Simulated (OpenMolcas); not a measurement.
# Multiconfigurational calculation for Ni²⁺

- system: Ni²⁺, among 5 point charges of −1 e at 2.02 Å, trigonal bipyramid (D3h), axial distortion 1.05, whose field is part of the energies.
- method: state-averaged CASSCF, active space 8 electrons in the shell 3d, basis ANO-RCC-VDZP, DKH2 scalar Hamiltonian, spin-orbit coupling by RASSI with atomic mean-field integrals (OpenMolcas)

### Results in brief

- outcome: converged
- energy of the lowest spin-free term: −1520.75842 hartree
- energy of the lowest spin-orbit level: −1520.76223 hartree
- largest spread among components of a term: 0.0 cm⁻¹
- hardware: 1 thread of Arm Neoverse V1, 24 GiB of memory available, shared host
- wall time: 5.4 s

### Remarks

Without dynamic correlation the splittings between terms come out too large, often by 20 to 50 %. Limits: point charges lack covalency, field too small at true ligand charges.

### The input
```
&GATEWAY
Coord
1

Ni 0.0 0.0 0.0
Basis=ANO-RCC-VDZP
Group=NoSym
NoMove
AngMom=0.0 0.0 0.0
AMFI
XField
5 Angstrom 0
2.020000 0.000000 0.000000 -1.000000
-1.010000 1.749371 0.000000 -1.000000
-1.010000 -1.749371 0.000000 -1.000000
0.000000 0.000000 2.121000 -1.000000
0.000000 0.000000 -2.121000 -1.000000
&SEWARD
&RASSCF
FileOrb=start.orb
Symmetry=1
Spin=3
nActEl=8 0 0
Inactive=9
Ras2=5
CIRoot=10 10 1
SDav=10
CIMx=300
Iter=120 100
PrWF=0.3
OrbListing=Nothing
MaxOrb=0
>>> COPY $Project.JobIph JOB001
&RASSCF
FileOrb=start.orb
Symmetry=1
Spin=1
nActEl=8 0 0
Inactive=9
Ras2=5
CIRoot=15 15 1
SDav=15
CIMx=300
Iter=120 100
PrWF=0.3
OrbListing=Nothing
MaxOrb=0
>>> COPY $Project.JobIph JOB002
&RASSI
NrOfJobIphs=2 10 15
1 2 3 4 5 6 7 8 9 10
1 2 3 4 5 6 7 8 9 10 11 12 13 14 15
IphNames
JOB001
JOB002
EJob
SpinOrbit
DIPRint=1.0
SOCoupling=1000.0
Subsets=2
Property=9
'ANGMOM' 1 'ANGMOM' 2 'ANGMOM' 3 'MLTPL  1' 1 'MLTPL  1' 2 'MLTPL  1' 3
'AMFI' 1 'AMFI' 2 'AMFI' 3
SOProperty=3
'ANGMOM' 1 'ANGMOM' 2 'ANGMOM' 3
```

The file start.orb holds starting orbitals from an earlier step. A driver script formed the levels outside the program, from RASSI's spin-orbit matrix and the active-space energies, averaged over the components of each term or state.

Launched with:
```bash
OMP_NUM_THREADS=1 MOLCAS_MEM=1689 MOLCAS_PROJECT=a pymolcas a.inp > a.log  # once for each step of the input, in one work folder
```

### Output (extracts)
```
--- SEWARD ---
Basis set label: NI.ANO-RCC...5S4P2D1F.

      Electronic valence basis set:
      ------------------
      Associated Effective Charge  28.000000 au
      Associated Actual Charge     28.000000 au
      Nuclear Model: Point charge

      Shell  nPrim  nBasis  Cartesian Spherical Contaminant
         s      21       5        X
         p      15       4        X
         d      10       2                 X
         f       6       1                 X
                  Relativistic Douglas-Kroll-Hess integrals:
                    - DKH order of Hamiltonian: 2
                    - DKH order of Properties : 0
                  Atomic mean-field integrals
--- RASSCF ---
Wave function specifications:
      -----------------------------

      Number of closed shell electrons          18
      Number of electrons in active shells       8
      Max number of holes in RAS1 space          0
      Max nr of electrons in RAS3 space          0
      Number of inactive orbitals                9
      Number of active orbitals                  5
      Number of secondary orbitals              20
      Spin quantum number                      1.0
      State symmetry                             1
Orbital specifications:
      -----------------------

      Symmetry species                           1
                                                 a
      Frozen orbitals                            0
      Inactive orbitals                          9
      Active orbitals                            5
      RAS1 orbitals                              0
      RAS2 orbitals                              5
      RAS3 orbitals                              0
      Secondary orbitals                        20
      Deleted orbitals                           0
      Number of basis functions                 34
      Number of CSFs                            10
      Number of root(s) required                10
      Iter CI   SX   CI       RASSCF       Energy    max ROT     max BLB   max BLB  Level Ln srch  Step   QN
          iter iter root      energy       change     param      element    value   shift minimum  type update
 Nr of preliminary CI iterations:   1
      Total energies have been shifted. Add                -1000.00 au
        1   1    7    0  -520.64713216    0.00E+00  -8.98E-02   12  25 1  3.25E-01*  0.00   0.00    SX    NO
        2   1    7    0  -520.66988370   -2.28E-02*  7.05E-02    7  20 1  2.89E-01*  0.06   0.00    SX    NO
        3   1    7    0  -520.67841520   -8.53E-03*  6.57E-02    9  22 1 -2.44E-01*  0.00   0.00    SX    NO
        4   1    7    0  -520.68553135   -7.12E-03* -6.20E-02    8  21 1  2.29E-01*  0.04   0.00    SX    NO
        5   1    7    0  -520.68871036   -3.18E-03* -2.65E-02    9  22 1 -2.18E-01*  0.00   0.51    LS   YES
        6   1    6    0  -520.72610265   -3.74E-02* -4.17E-03   12  25 1  2.50E-02*  0.00   1.14    QN   YES
        7   1    6    0  -520.72666758   -5.65E-04*  3.20E-04   13  26 1 -1.95E-03*  0.00   0.93    QN   YES
        8   1    5    0  -520.72667100   -3.42E-06*  5.05E-05   10  21 1  7.85E-05   0.00   1.01    QN   YES
        9   1    4    0  -520.72667102   -1.78E-08* -2.37E-05   10  21 1  2.45E-05   0.00   1.43    QN   YES
       10   1    3    0  -520.72667102   -1.86E-09  -1.38E-06   12  15 1  1.29E-06   0.00   1.01    QN   YES
      Convergence after 10 iterations
       11   1    3    0  -520.72667102   -1.36E-12  -1.38E-06   12  15 1  4.33E-07   0.00   1.01    QN   YES
      Natural orbitals and occupation numbers for root  1
      sym 1:   1.000000   2.000000   1.000000   2.000000   2.000000
      Natural orbitals and occupation numbers for root  2
      sym 1:   2.000000   2.000000   1.000000   2.000000   1.000000
      Natural orbitals and occupation numbers for root  3
      sym 1:   1.278372   1.721628   1.721628   1.278372   2.000000
::    RASSCF root number  1 Total energy:  -1520.75842006
::    RASSCF root number  2 Total energy:  -1520.75842006
::    RASSCF root number  3 Total energy:  -1520.75319077
::    RASSCF root number  4 Total energy:  -1520.75319077
::    RASSCF root number  5 Total energy:  -1520.74979781
::    RASSCF root number  6 Total energy:  -1520.74978964
::    RASSCF root number  7 Total energy:  -1520.74945846
::    RASSCF root number  8 Total energy:  -1520.66615891
::    RASSCF root number  9 Total energy:  -1520.66615891
::    RASSCF root number 10 Total energy:  -1520.66212479
--- RASSCF ---
Wave function specifications:
      -----------------------------

      Number of closed shell electrons          18
      Number of electrons in active shells       8
      Max number of holes in RAS1 space          0
      Max nr of electrons in RAS3 space          0
      Number of inactive orbitals                9
      Number of active orbitals                  5
      Number of secondary orbitals              20
      Spin quantum number                      0.0
      State symmetry                             1
Orbital specifications:
      -----------------------

      Symmetry species                           1
                                                 a
      Frozen orbitals                            0
      Inactive orbitals                          9
      Active orbitals                            5
      RAS1 orbitals                              0
      RAS2 orbitals                              5
      RAS3 orbitals                              0
      Secondary orbitals                        20
      Deleted orbitals                           0
      Number of basis functions                 34
      Number of CSFs                            15
      Number of root(s) required                15
      Iter CI   SX   CI       RASSCF       Energy    max ROT     max BLB   max BLB  Level Ln srch  Step   QN
          iter iter root      energy       change     param      element    value   shift minimum  type update
 Nr of preliminary CI iterations:   1
      Total energies have been shifted. Add                -1000.00 au
        1   1    6    0  -520.64195216    0.00E+00   3.63E-03   12  25 1 -1.19E-02*  0.00   0.00    SX    NO
        2   1    6    0  -520.64199595   -4.38E-05* -2.78E-03    8  21 1 -1.18E-02*  0.00   0.00    SX    NO
        3   1    6    0  -520.64199234    3.61E-06* -3.02E-03    8  21 1  1.04E-02*  0.00   0.00    SX    NO
        4   1    6    0  -520.64198665    5.69E-06* -3.07E-03    8  21 1 -1.10E-02*  0.00   0.00    SX    NO
        5   1    6    0  -520.64198123    5.42E-06* -2.19E-03    8  21 1  1.13E-02*  0.00   0.49    SX   YES
        6   1    6    0  -520.64206856   -8.73E-05* -6.30E-04    8  21 1 -4.57E-03*  0.00   0.71    QN   YES
        7   1    4    0  -520.64208580   -1.72E-05* -3.19E-06   12  25 1  2.07E-05   0.00   1.00    QN   YES
        8   1    2    0  -520.64208580   -4.15E-10  -1.35E-07    7  20 1  3.65E-07   0.00   1.00    QN   YES
      Convergence after  8 iterations
        9   1    2    0  -520.64208580   -1.36E-12  -1.35E-07   14  17 1 -5.64E-08   0.00   1.00    QN   YES
      Natural orbitals and occupation numbers for root  1
      sym 1:   1.494498   1.494498   1.172487   1.919259   1.919258
      Natural orbitals and occupation numbers for root  2
      sym 1:   1.336424   2.000000   1.336424   1.663576   1.663576
      Natural orbitals and occupation numbers for root  3
      sym 1:   2.000000   1.336964   1.335884   1.663576   1.663576
::    RASSCF root number  1 Total energy:  -1520.68289120
::    RASSCF root number  2 Total energy:  -1520.68222287
::    RASSCF root number  3 Total energy:  -1520.68222287
::    RASSCF root number  4 Total energy:  -1520.67869740
::    RASSCF root number  5 Total energy:  -1520.67869740
::    RASSCF root number  6 Total energy:  -1520.64316648
::    RASSCF root number  7 Total energy:  -1520.64254268
::    RASSCF root number  8 Total energy:  -1520.64254268
::    RASSCF root number  9 Total energy:  -1520.63918622
::    RASSCF root number 10 Total energy:  -1520.63918622
::    RASSCF root number 11 Total energy:  -1520.63691385
::    RASSCF root number 12 Total energy:  -1520.63691385
::    RASSCF root number 13 Total energy:  -1520.63655904
::    RASSCF root number 14 Total energy:  -1520.63651977
::    RASSCF root number 15 Total energy:  -1520.47302444
--- RASSI ---
SPIN-FREE ENERGIES:
  (Shifted by EMIN (a.u.) =      -1520.7584200573)

 SF State       Relative EMIN(au)   Rel lowest level(eV)    D:o, cm**(-1)      L_eff

     1             0.0000000000        0.0000000000              0.0000         3.0
     2             0.0000000018        0.0000000484              0.0004         3.0
     3             0.0052292883        0.1422961833           1147.6961         3.0
     4             0.0052292889        0.1422961991           1147.6962         3.0
     5             0.0086222446        0.2346232282           1892.3640         3.0
     6             0.0086304212        0.2348457246           1894.1585         3.0
     7             0.0089616009        0.2438575829           1966.8440         3.0
    11             0.0755288578        2.0552449211          16576.6682         2.1
    12             0.0761971907        2.0734311860          16723.3503         2.0
    13             0.0761971918        2.0734312171          16723.3506         2.0
    14             0.0797226606        2.1693641096          17497.1015         2.0
    15             0.0797226612        2.1693641275          17497.1017         2.0
     8             0.0922611470        2.5105537071          20248.9812         1.0
     9             0.0922611483        2.5105537428          20248.9815         1.0
    10             0.0962952627        2.6203275869          21134.3673         1.0
    16             0.1152535726        3.1362094799          25295.2354         4.0
    17             0.1158773759        3.1531840329          25432.1444         4.0
    18             0.1158773772        3.1531840682          25432.1446         4.0
    19             0.1192338399        3.2445180715          26168.8031         4.0
    20             0.1192338405        3.2445180871          26168.8032         4.0
    21             0.1215062113        3.3063524466          26667.5309         4.0
    22             0.1215062113        3.3063524466          26667.5309         4.0
    23             0.1218610134        3.3160071050          26745.4010         4.0
    24             0.1219002915        3.3170759168          26754.0216         4.0
    25             0.2853956197        7.7660104415          62637.0984         0.0
     Dipole printing threshold changed to   1.00000000E+00

++ Dipole transition strengths (spin-free states):
   -----------------------------------------------
     for osc. strength at least  1.00000000E+00

  ( Max oscillator strength is only    2.6868014284064906E-006 )
--
Eigenvalues of complex Hamiltonian:
   -----------------------------------
  (Shifted by EMIN (a.u.) =      -1520.7584200573)

 SO State       Relative EMIN(au)   Rel lowest level(eV)    D:o, cm**(-1)     J-value

     1            -0.0038094096        0.0000000000              0.0000         2.7
     2            -0.0038090453        0.0000099122              0.0799         2.7
     3            -0.0025640772        0.0338872214            273.3189         3.4
     4            -0.0025640757        0.0338872623            273.3192         3.4
     5            -0.0002263628        0.0974996699            786.3879         3.6
     6            -0.0002263624        0.0974996811            786.3880         3.6
     7             0.0022399247        0.1646107711           1327.6754         3.9
     8             0.0038507125        0.2084425416           1681.2025         1.6
     9             0.0038507125        0.2084425416           1681.2025         1.6
    10             0.0055133750        0.2536858927           2046.1147         2.4
    11             0.0055133750        0.2536858917           2046.1147         2.4
    12             0.0055437331        0.2545119784           2052.7775         2.8
    13             0.0055437333        0.2545119827           2052.7776         2.8
    14             0.0067968039        0.2886097711           2327.7948         3.0
    15             0.0092186824        0.3545124429           2859.3357         1.5
    16             0.0092264681        0.3547243034           2861.0445         1.5
    17             0.0115992545        0.4192911108           3381.8109         2.2
    18             0.0115992548        0.4192911196           3381.8109         2.2
    19             0.0130403359        0.4585049339           3698.0917         2.1
    20             0.0135731892        0.4730046091           3815.0395         1.2
    21             0.0135731894        0.4730046150           3815.0395         1.2
    22             0.0748763984        2.1411499146          17269.5387         2.1
    23             0.0752738202        2.1519643127          17356.7627         1.0
    24             0.0752738212        2.1519643399          17356.7629         1.0
    25             0.0785169732        2.2402149996          18068.5525         1.8
    26             0.0785169738        2.2402150176          18068.5527         1.8
    27             0.0919889991        2.6068074995          21025.3204         1.0
    28             0.0919889992        2.6068075028          21025.3205         1.0
    29             0.0929689669        2.6334737829          21240.3985         1.5
    30             0.0929689681        2.6334738162          21240.3988         1.5
    31             0.0933072939        2.6426801310          21314.6527         1.7
    32             0.0938270262        2.6568227655          21428.7207         1.0
    33             0.0971084806        2.7461156894          22148.9167         1.1
    34             0.0971084805        2.7461156871          22148.9167         1.1
    35             0.0975191702        2.7572911226          22239.0527         0.8
    36             0.1153686400        3.2429999399          26156.5585         4.0
    37             0.1159696845        3.2593551935          26288.4725         3.9
    38             0.1159696858        3.2593552288          26288.4728         3.9
    39             0.1193219758        3.3505756877          27024.2154         3.5
    40             0.1193219764        3.3505757032          27024.2155         3.5
    41             0.1215889555        3.4122633479          27521.7600         1.6
Weights of the five most important spin-orbit-free states for each spin-orbit state.

 SO State  Total energy (au)           Spin-free states, spin, and weights
 -------------------------------------------------------------------------------------------------------
    1        -0.003809       1 1.0  0.4761    2 1.0  0.4761    5 1.0  0.0473   24 0.0  0.0006    4 1.0  0.0000
    2        -0.003809       1 1.0  0.4761    2 1.0  0.4761    6 1.0  0.0473   23 0.0  0.0006    3 1.0  0.0000
    3        -0.002564       1 1.0  0.7369    3 1.0  0.1206    4 1.0  0.1206    5 1.0  0.0106    6 1.0  0.0106
    4        -0.002564       2 1.0  0.7369    3 1.0  0.1206    4 1.0  0.1206    5 1.0  0.0106    6 1.0  0.0106
    5        -0.000226       3 1.0  0.4263    2 1.0  0.2471    1 1.0  0.2471    7 1.0  0.0787   17 0.0  0.0005
    6        -0.000226       4 1.0  0.4263    2 1.0  0.2471    1 1.0  0.2471    7 1.0  0.0787   18 0.0  0.0005
    7         0.002240       7 1.0  0.3968    3 1.0  0.3011    4 1.0  0.3011   16 0.0  0.0007   11 0.0  0.0004
    8         0.003851       5 1.0  0.5001    6 1.0  0.4992   22 0.0  0.0004   21 0.0  0.0004    4 1.0  0.0000
    9         0.003851       5 1.0  0.5001    6 1.0  0.4992   21 0.0  0.0004   22 0.0  0.0004    4 1.0  0.0000
   10         0.005513       3 1.0  0.3772    4 1.0  0.3772    2 1.0  0.2217    6 1.0  0.0117    5 1.0  0.0116
   11         0.005513       4 1.0  0.3772    3 1.0  0.3772    1 1.0  0.2217    6 1.0  0.0117    5 1.0  0.0116
   12         0.005544       7 1.0  0.2960    4 1.0  0.2450    2 1.0  0.2288    1 1.0  0.2288   14 0.0  0.0012
```

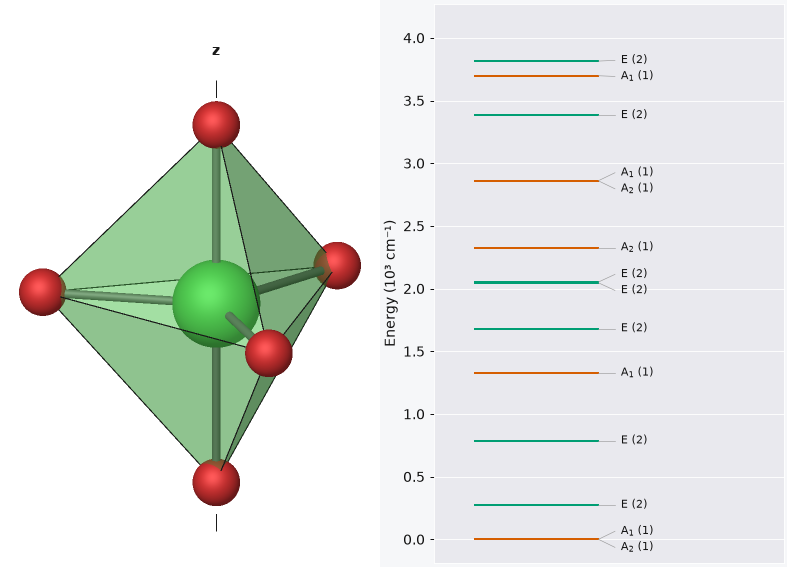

*Ni²⁺ (3d⁸) among 5 point charges of −1 e at 2.02 Å, arranged as: trigonal bipyramid (D3h), axial distortion 1.05, with its levels. Labels give the representation in O, Td, D4 or D3 as the site allows (double group for half-integer spin) where it could be assigned and, in brackets, the degeneracy; spin-free states, where drawn, share the zero of the spin-orbit levels.*

The ground level is A₂, non-degenerate, 100 % from states of spin multiplicity 3. The next level lies only 0.080 cm⁻¹ higher, so the two form a quasi-doublet; the first real gap is 273 cm⁻¹.
